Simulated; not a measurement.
**Single-point calculation, with input and output: YSF**

- system: YSF (P4/nmm, 6 atoms in the cell)
- method: DFT PBE, scalar-relativistic, plane waves, PAW, no spin polarisation

The structure derives from a Materials Project entry. It belongs to a series of runs on one base structure; here: structure listed in a database for this formula (P4/nmm, No. 129). Figures and captions count atoms from 1; the log counts them from 0 in places.

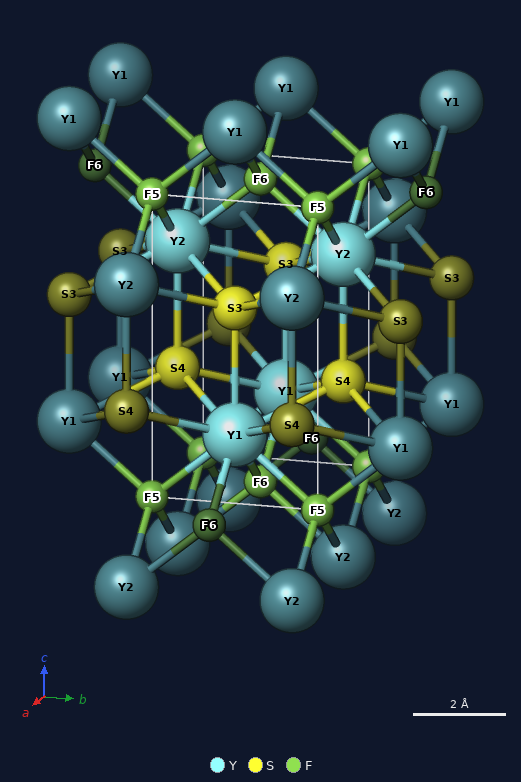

*The structure (ball-and-stick view of the cell of the calculation, seen slightly off an axis; neighbours outside the cell are drawn fainter; atoms are numbered from 1 in the order of the input).*

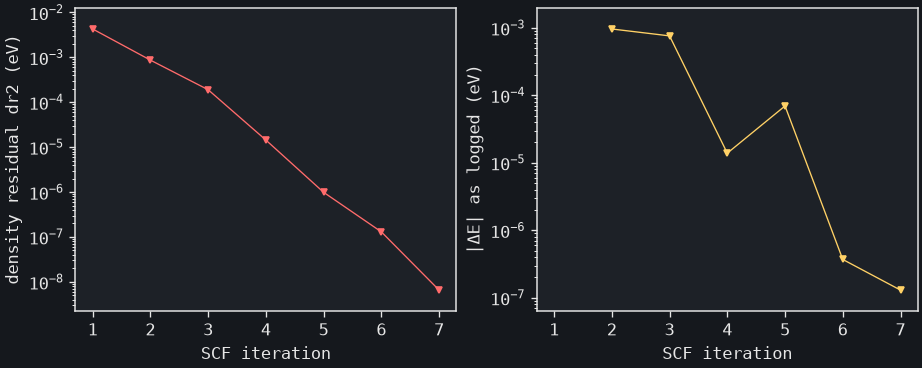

*Convergence of the self-consistent field: density residual dr2 and size of the energy change against the SCF iteration.*

The residual falls at every step.

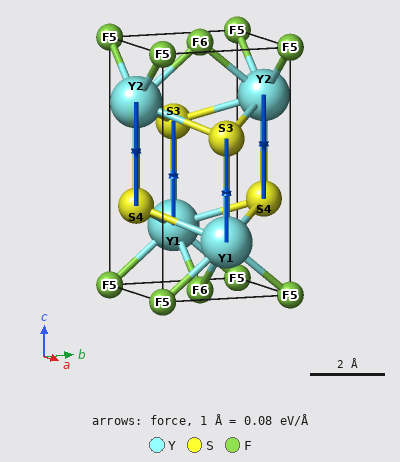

*Forces on the atoms as blue arrows (ball-and-stick view of the cell of the calculation, seen slightly off an axis; atoms are numbered from 1 in the order of the input).*

The largest act on S3, S4 (0.14 eV/Å); Y1, Y2 (0.12 eV/Å). The geometry is not a stationary point of this energy.

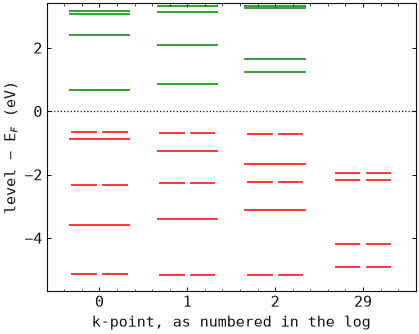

*Kohn–Sham levels near the Fermi level (dotted) at the few k-points that the log prints; levels within 0.02 eV of each other stand side by side.*

Among these points the highest filled and lowest empty levels are 1.34 eV apart, which is the gap on the mesh.

The input that produced these results follows, with the program's output.

## Input
```yaml
crystal:
  lattice:
    - [3.77298504, 0.0, 0.0]
    - [0.0, 3.77298504, 0.0]
    - [0.0, 0.0, 6.82666712]
  atoms:
    - { symbol: "Y", position: [0.0, 0.5, 0.22722802] }
    - { symbol: "Y", position: [0.5, 0.0, 0.77277198] }
    - { symbol: S, position: [0.0, 0.5, 0.64556719] }
    - { symbol: S, position: [0.5, 0.0, 0.35443281] }
    - { symbol: F, position: [0.0, 0.0, 0.0] }
    - { symbol: F, position: [0.5, 0.5, 0.0] }
basis:
  ecutwfc: 420
kpoints:
  mp_grid: { grid: [6, 6, 4] }
hamiltonian:
  xc: pbe
scf:
  occupations: { method: gaussian, width: 0.1 }
  lower_state_search: "off"
output:
  forces: true
  stress: true
  eigenvalues: true
```

Launch command:
```bash
dft run input.yaml --threads 1 --pin off --max-ram 2560MiB --backend cpu --events-out ev --progress --plain --runs-dir out
```

## What the program printed
```
Engine: dft, aarch64-unknown-linux-gnu
Pseudopotentials: kind: paw
Pseudopotential: Y, paw, valence charge 11, recommended cutoff 420 eV (normal), Y.paw
Pseudopotential: S, paw, valence charge 6, recommended cutoff 420 eV (normal), S.paw
Pseudopotential: F, paw, valence charge 7, recommended cutoff 420 eV (normal), F.paw
Functional definition: PBE
  parameter kappa = 0.804
  parameter beta = 0.06672455060314922
  exchange = pbe_x(kappa = kappa, mu = beta*pi^2/3)
  correlation = pbe_c(beta = beta)
Crystal: 6 atoms, lattice volume = 97.180 Å³
Basis set: ecut = 420 eV, 1887 PW (Γ), exchange–correlation on 54×54×96 points (8 copies of the dense FFT grid, shifted against one another)
Bands: 30, of which v1, the nominal top of the filled ones, is band 24 counted from 1 (23 counted from 0)
Symmetry: 16 space group operations
Space group: P4/nmm (ITA 129), of the structure as read, at distance tolerance 4.6e-5 Å
k-points: 30 of 144
Non-local potential: Y, projectors of the file, l = 0: 3, l = 1: 2, l = 2: 2, l = 3: 1
Non-local potential: S, projectors of the file, l = 0: 2, l = 1: 2, l = 2: 2
Non-local potential: F, projectors of the file, l = 0: 2, l = 1: 2, l = 2: 1
PAW form: soft (Blöchl's): semilocal exchange-correlation on the pseudo side does not see the compensation charge
PAW one-centre angular grid: Y, 590 points (default); XC on 64 Gauss nodes
PAW one-centre angular grid: S, 110 points (default); XC on 64 Gauss nodes
PAW one-centre angular grid: F, 110 points (default); XC on 64 Gauss nodes
Initial density: superposition of atomic densities (neutral atoms: chi_scale 0, normalization atom), corrected by the library's trained network
Initial wavefunctions: pseudopotential atomic-orbital guess
Functional: x = pbe(κ = 0.804, μ = 0.2195149727645171), c = pbe(β = 0.06672455060314922)
SCF iter   1: F=—  HF=-11130.670487 eV  |F-HF|=—  |Δ(HF+E_count)|=         —  Δρ=2.37e-3  dr2=4.28e-3  ethr=1.77e-3  ⟨swp⟩=5.4  Hψ=3710  notcnv=0
preconditioner: auto → Resta (q_TF=auto, 2.426 Å⁻¹)  ε∞=3.6  [insulator: Δε(μ)=1.320 eV  Ē_g=15.551 eV  σ=0.100 eV  W_gap=1.00  n_scr=20 (ndim 8)  ℏωp=25.0 eV  f_vac=0.000  D(μ)=0.00/eV (n_scr^D=0)  ε∞_Penn≈3.6]
SCF iter   2: F=—  HF=-11130.669524 eV  |F-HF|=—  |Δ(HF+E_count)|=   9.62e-4  Δρ=1.25e-3  dr2=8.67e-4  ethr=8.92e-6  ⟨swp⟩=2.1  Hψ=1669  notcnv=0  defer=1
SCF iter   3: F=—  HF=-11130.670284 eV  |F-HF|=—  |Δ(HF+E_count)|=   7.60e-4  Δρ=5.78e-4  dr2=1.90e-4  ethr=1.81e-6  ⟨swp⟩=2.2  Hψ=1466  notcnv=0
automatic band count: iteration 3 solves 29 bands in place of 30: the levels show a gap, and the empty bands left out lie too high to hold charge; the band table lists the bands solved (type scf.n_extra_bands for more)
SCF iter   4: F=—  HF=-11130.670298 eV  |F-HF|=—  |Δ(HF+E_count)|=   1.39e-5  Δρ=1.35e-4  dr2=1.44e-5  ethr=3.95e-7  ⟨swp⟩=2.0  Hψ=1419  notcnv=0
SCF iter   5: F=—  HF=-11130.670368 eV  |F-HF|=—  |Δ(HF+E_count)|=   6.96e-5  Δρ=3.13e-5  dr2=9.88e-7  ethr=2.99e-8  ⟨swp⟩=2.0  Hψ=1435  notcnv=0
SCF iter   6: F=—  HF=-11130.670368 eV  |F-HF|=—  |Δ(HF+E_count)|=   3.70e-7  Δρ=1.22e-5  dr2=1.30e-7  ethr=2.06e-9  ⟨swp⟩=2.3  Hψ=1298  notcnv=0
SCF iter   7: F=-11130.670368 eV  HF=-11130.670368 eV  |F-HF|=8.04e-10  |Δ(HF+E_count)|=   1.30e-7  Δρ=2.77e-6  dr2=6.56e-9  ethr=2.08e-10  ⟨swp⟩=7.5  Hψ=3599  notcnv=0
SCF 1 converged in 7 iterations: F = -11130.670368 eV  dr2 = 6.56e-9
  greatest PAW one-centre occupation: 0.993 electrons in one spin orbital (limit 2), on the Y atom at site 1 (counted from 0), in its partial waves of l = 0
SCF converged after 7 iterations
Free energy (F): -11130.670368 eV
Harris-Foulkes:  -11130.670368 eV  (|F-HF|=8.04e-10)
Internal energy: -11130.670368 eV  (E = F + TS)
E sigma→0 (E₀):  -11130.670368 eV
Fermi energy:    10.279624 eV
--- Per-component energies (eV) ---
  E_band       = -197.844773
  E_kinetic    = 1241.179086
  E_local      = -2551.572679  (includes V_loc(G=0)·N_el)
  E_nonlocal   = 301.875807
  E_hartree    = 921.594977
  E_xc         = -705.737877
  E_vxc        = -784.572878  (∫ρ·V_xc dr)
  E_paw        = -7252.069987  (= ΣΔE_a)
  E_vpaw       = -247.950084  (= ΣTr[D̂ρ^β])
  E_aug_tail   = 0.004151  (compensation charges beyond the density's cutoff)
  E_ewald      = -3085.943847
  E_smearing   = -0.000000  (= −TS)
  E_closure    = -0.000000  (closes the sum)
  Σ components = -11130.670368   (vs F -11130.670368, Δ=0.00e0)
--- Forces (eV/Å), atoms counted from 1 ---
  atom   1  Y      0.00000000     0.00000000     0.12292806
  atom   2  Y      0.00000000     0.00000000    -0.12292806
  atom   3  S      0.00000000     0.00000000    -0.13540730
  atom   4  S      0.00000000     0.00000000     0.13540730
  atom   5  F      0.00000000     0.00000000    -0.00000000
  atom   6  F      0.00000000     0.00000000    -0.00000000
  max |Σ_I F_I| component: 2.60e-18 eV/Å
--- Stress (GPa, compression-positive) ---
        1.567024       0.000000       0.000000
        0.000000       1.567024       0.000000
        0.000000       0.000000       1.711678
  P = ⅓ Tr σ = 1.6152 GPa (16.152 kbar)
--- Band table (eV; the first three rows and the last of 30) ---
  k-point 0: bands = ["-32.3496", "-32.3328", "-14.9695", "-13.8983", "-12.2860", "-12.2699", "-12.2699", "-12.2225", "-12.2225", "-11.8208", "-2.4125", "-1.5100", "3.3461", "3.3461", "3.7470", "3.8938", "5.1305", "5.1305", "6.6728", "7.9632", "7.9632", "9.3951", "9.6092", "9.6092", "10.9448", "12.6715", "13.3362", "13.4294", "13.8166"]
  k-point 1: bands = ["-32.3487", "-32.3337", "-14.9676", "-13.8983", "-12.3191", "-12.2665", "-12.2665", "-12.2259", "-12.2259", "-11.7866", "-2.4722", "-1.4250", "3.3477", "3.3477", "3.6323", "3.8896", "5.1186", "5.1186", "6.8805", "8.0086", "8.0086", "9.0280", "9.5780", "9.5780", "11.1429", "12.3841", "13.3996", "13.5947", "13.7398"]
  k-point 2: bands = ["-32.3476", "-32.3348", "-14.9658", "-13.8983", "-12.3486", "-12.2624", "-12.2624", "-12.2300", "-12.2300", "-11.7561", "-2.5243", "-1.3466", "3.3494", "3.3494", "3.5224", "3.8855", "5.1068", "5.1068", "7.1458", "8.0559", "8.0559", "8.6266", "9.5444", "9.5444", "11.5170", "11.9258", "13.5418", "13.5843", "13.7671"]
  k-point 29: bands = ["-32.3129", "-32.3129", "-14.6379", "-14.6379", "-12.4276", "-12.4276", "-12.3232", "-12.3232", "-11.8829", "-11.8829", "-1.5223", "-1.5223", "2.9354", "2.9354", "4.0783", "4.0783", "5.3593", "5.3593", "6.0827", "6.0827", "8.1237", "8.1237", "8.3301", "8.3301", "14.4528", "14.4528", "14.9937", "14.9937", "15.5274"]
```

## Key numbers

```csv
quantity,value
outcome,converged
space group (tolerance 0.01 Å),P4/nmm (129)
electrons treated,48
free energy,−11130.6704 eV
Fermi energy,10.280 eV
gap on the k-point mesh,1.34 eV
pressure,1.62 GPa
largest force (length of the vector),0.135 eV/Å
hardware,"1 thread of Arm Neoverse V1, 24 GiB of memory available, shared host"
wall time,5 s
peak memory,0.37 GiB
```
